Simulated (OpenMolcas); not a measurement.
# V⁴⁺: multiconfigurational calculation

V⁴⁺, among 6 point charges of −1 e at 1.78 Å, trigonal prism (D3h), axial distortion 1.13, whose field is part of the energies. Computed at this level: state-averaged CASSCF, active space 1 electron in the shell 3d, basis ANO-RCC-VDZP, DKH2 scalar Hamiltonian, spin-orbit coupling by RASSI with atomic mean-field integrals (OpenMolcas).

## Summary

```
                                 quantity                                                                 value
                                  outcome                                                             converged
      energy of the lowest spin-free term                                                    −951.82990 hartree
    energy of the lowest spin-orbit level                                                    −951.83006 hartree
largest spread among components of a term                                                              0.0 cm⁻¹
                                 hardware  1 thread of Arm Neoverse V1, 24 GiB of memory available, shared host
                                wall time                                                                 1.7 s
```

## Notes

Caveats: point charges lack covalency, field too small at true ligand charges.

## Input
```
&GATEWAY
Coord
1

V 0.0 0.0 0.0
Basis=ANO-RCC-VDZP
Group=NoSym
NoMove
AngMom=0.0 0.0 0.0
AMFI
XField
6 Angstrom 0
1.466645 0.000000 1.008638 -1.000000
-0.733323 1.270152 1.008638 -1.000000
-0.733323 -1.270152 1.008638 -1.000000
1.466645 0.000000 -1.008638 -1.000000
-0.733323 1.270152 -1.008638 -1.000000
-0.733323 -1.270152 -1.008638 -1.000000
&SEWARD
&RASSCF
FileOrb=start.orb
Symmetry=1
Spin=2
nActEl=1 0 0
Inactive=9
Ras2=5
CIRoot=5 5 1
SDav=5
CIMx=300
Iter=120 100
PrWF=0.3
OrbListing=Nothing
MaxOrb=0
>>> COPY $Project.JobIph JOB001
&RASSI
NrOfJobIphs=1 5
1 2 3 4 5
IphNames
JOB001
EJob
SpinOrbit
DIPRint=1.0
SOCoupling=1000.0
Subsets=2
Property=9
'ANGMOM' 1 'ANGMOM' 2 'ANGMOM' 3 'MLTPL  1' 1 'MLTPL  1' 2 'MLTPL  1' 3
'AMFI' 1 'AMFI' 2 'AMFI' 3
SOProperty=3
'ANGMOM' 1 'ANGMOM' 2 'ANGMOM' 3
```

The file start.orb holds starting orbitals from an earlier step. A driver script formed the levels outside the program, from RASSI's spin-orbit matrix and the active-space energies, averaged over the components of each term or state.

Run as:
```bash
OMP_NUM_THREADS=1 MOLCAS_MEM=1689 MOLCAS_PROJECT=a pymolcas a.inp > a.log  # once for each step of the input, in one work folder
```

## The program's output (extracts)
```
--- SEWARD ---
Basis set label: V.ANO-RCC...5S4P2D1F.

      Electronic valence basis set:
      ------------------
      Associated Effective Charge  23.000000 au
      Associated Actual Charge     23.000000 au
      Nuclear Model: Point charge

      Shell  nPrim  nBasis  Cartesian Spherical Contaminant
         s      21       5        X
         p      15       4        X
         d      10       2                 X
         f       6       1                 X
                  Relativistic Douglas-Kroll-Hess integrals:
                    - DKH order of Hamiltonian: 2
                    - DKH order of Properties : 0
                  Atomic mean-field integrals
--- RASSCF ---
Wave function specifications:
      -----------------------------

      Number of closed shell electrons          18
      Number of electrons in active shells       1
      Max number of holes in RAS1 space          0
      Max nr of electrons in RAS3 space          0
      Number of inactive orbitals                9
      Number of active orbitals                  5
      Number of secondary orbitals              20
      Spin quantum number                      0.5
      State symmetry                             1
Orbital specifications:
      -----------------------

      Symmetry species                           1
                                                 a
      Frozen orbitals                            0
      Inactive orbitals                          9
      Active orbitals                            5
      RAS1 orbitals                              0
      RAS2 orbitals                              5
      RAS3 orbitals                              0
      Secondary orbitals                        20
      Deleted orbitals                           0
      Number of basis functions                 34
      Number of CSFs                             5
      Number of root(s) required                 5
      Iter CI   SX   CI       RASSCF       Energy    max ROT     max BLB   max BLB  Level Ln srch  Step   QN
          iter iter root      energy       change     param      element    value   shift minimum  type update
 Nr of preliminary CI iterations:   1
        1   1    7    0  -951.55226007    0.00E+00  -3.29E-01*   7  20 1 -5.30E-01*  0.07   0.00    SX    NO
        2   1    6    0  -951.81966106   -2.67E-01* -2.96E-02    9  22 1  7.42E-02*  0.22   0.00    SX    NO
        3   1    5    0  -951.82237884   -2.72E-03* -9.01E-03    7  17 1  5.07E-03*  0.20   0.00    SX    NO
        4   1    5    0  -951.82245553   -7.67E-05* -1.79E-03    9  22 1  1.71E-03*  0.20   0.00    SX    NO
        5   1    4    0  -951.82245909   -3.56E-06*  3.76E-04    8  10 1 -3.72E-04*  0.20   0.87    QN   YES
        6   1    4    0  -951.82245934   -2.51E-07*  5.98E-05    8  10 1 -1.62E-04*  0.20   1.18    QN   YES
        7   1    4    0  -951.82245936   -2.16E-08* -4.83E-05    8  10 1 -2.85E-05   0.20   1.05    QN   YES
        8   1    3    0  -951.82245936   -1.11E-09  -2.66E-05    7  17 1 -4.24E-06   0.20   0.83    QN   YES
      Convergence after  8 iterations
        9   1    3    0  -951.82245936   -1.25E-10  -2.66E-05    8  10 1  1.29E-06   0.20   0.83    QN   YES
      Natural orbitals and occupation numbers for root  1
      sym 1:  -0.000000   1.000000   0.000000   0.000000   0.000000
      Natural orbitals and occupation numbers for root  2
      sym 1:  -0.000000   0.000000   0.000000   0.000000   1.000000
      Natural orbitals and occupation numbers for root  3
      sym 1:   1.000000   0.000000  -0.000000   0.000000   0.000000
::    RASSCF root number  1 Total energy:   -951.82990067
::    RASSCF root number  2 Total energy:   -951.82256057
::    RASSCF root number  3 Total energy:   -951.82256056
::    RASSCF root number  4 Total energy:   -951.81863752
::    RASSCF root number  5 Total energy:   -951.81863749
--- RASSI ---
SPIN-FREE ENERGIES:
  (Shifted by EMIN (a.u.) =       -951.8299006713)

 SF State       Relative EMIN(au)   Rel lowest level(eV)    D:o, cm**(-1)      L_eff

     1             0.0000000000        0.0000000000              0.0000         2.0
     2             0.0073401042        0.1997344112           1610.9667         2.0
     3             0.0073401079        0.1997345113           1610.9675         2.0
     4             0.0112631505        0.3064859395           2471.9758         2.0
     5             0.0112631830        0.3064868243           2471.9829         2.0
     Dipole printing threshold changed to   1.00000000E+00

++ Dipole transition strengths (spin-free states):
   -----------------------------------------------
     for osc. strength at least  1.00000000E+00

  ( Max oscillator strength is only    1.0013495949758589E-007 )
--
Eigenvalues of complex Hamiltonian:
   -----------------------------------
  (Shifted by EMIN (a.u.) =       -951.8299006713)

 SO State       Relative EMIN(au)   Rel lowest level(eV)    D:o, cm**(-1)     J-value

     1            -0.0001610621        0.0000000000              0.0000         2.0
     2            -0.0001610621        0.0000000000              0.0000         2.0
     3             0.0060587520        0.1692497627           1365.0914         1.0
     4             0.0060587520        0.1692497627           1365.0914         1.0
     5             0.0084166953        0.2334126697           1882.6001         1.2
     6             0.0084166953        0.2334126697           1882.6001         1.2
     7             0.0108795775        0.3004311074           2423.1403         2.0
     8             0.0108795775        0.3004311074           2423.1403         2.0
     9             0.0120125831        0.3312617615           2671.8063         2.0
    10             0.0120125831        0.3312617615           2671.8063         2.0
Weights of the five most important spin-orbit-free states for each spin-orbit state.

 SO State  Total energy (au)           Spin-free states, spin, and weights
 -------------------------------------------------------------------------------------------------------
    1        -0.000161       1 0.5  0.9854    4 0.5  0.0073    5 0.5  0.0073    3 0.5  0.0000    2 0.5  0.0000
    2        -0.000161       1 0.5  0.9854    4 0.5  0.0073    5 0.5  0.0073    3 0.5  0.0000    2 0.5  0.0000
    3         0.006059       2 0.5  0.4828    3 0.5  0.4828    4 0.5  0.0172    5 0.5  0.0172    1 0.5  0.0000
    4         0.006059       2 0.5  0.4828    3 0.5  0.4828    4 0.5  0.0172    5 0.5  0.0172    1 0.5  0.0000
    5         0.008417       3 0.5  0.5000    2 0.5  0.5000    4 0.5  0.0000    1 0.5  0.0000    5 0.5  0.0000
    6         0.008417       3 0.5  0.5000    2 0.5  0.5000    4 0.5  0.0000    1 0.5  0.0000    5 0.5  0.0000
    7         0.010880       4 0.5  0.4927    5 0.5  0.4927    1 0.5  0.0146    3 0.5  0.0000    2 0.5  0.0000
    8         0.010880       4 0.5  0.4927    5 0.5  0.4927    1 0.5  0.0146    3 0.5  0.0000    2 0.5  0.0000
    9         0.012013       5 0.5  0.4828    4 0.5  0.4828    3 0.5  0.0172    2 0.5  0.0172    1 0.5  0.0000
   10         0.012013       5 0.5  0.4828    4 0.5  0.4828    3 0.5  0.0172    2 0.5  0.0172    1 0.5  0.0000
 -------------------------------------------------------------------------------------------------------
```

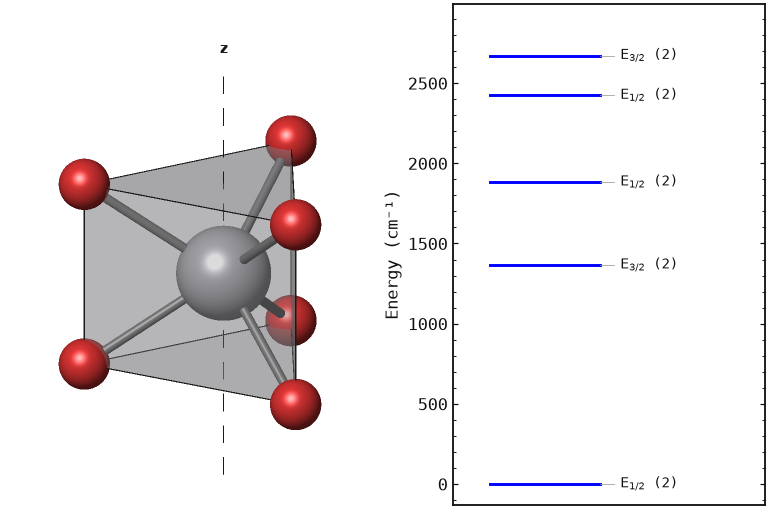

**Figure 1.** V⁴⁺ (3d) among 6 point charges of −1 e at 1.78 Å, arranged as: trigonal prism (D3h), axial distortion 1.13, with its levels. Labels give the representation in O, Td, D4 or D3 as the site allows (double group for half-integer spin) where it could be assigned and, in brackets, the degeneracy; spin-free states, where drawn, share the zero of the spin-orbit levels. The ground level is E₁/₂, a Kramers doublet, 100 % from states of spin multiplicity 2. Its principal g values are 1.39, 1.39 and 1.97. The next level lies at 1,370 cm⁻¹ (E₃/₂).
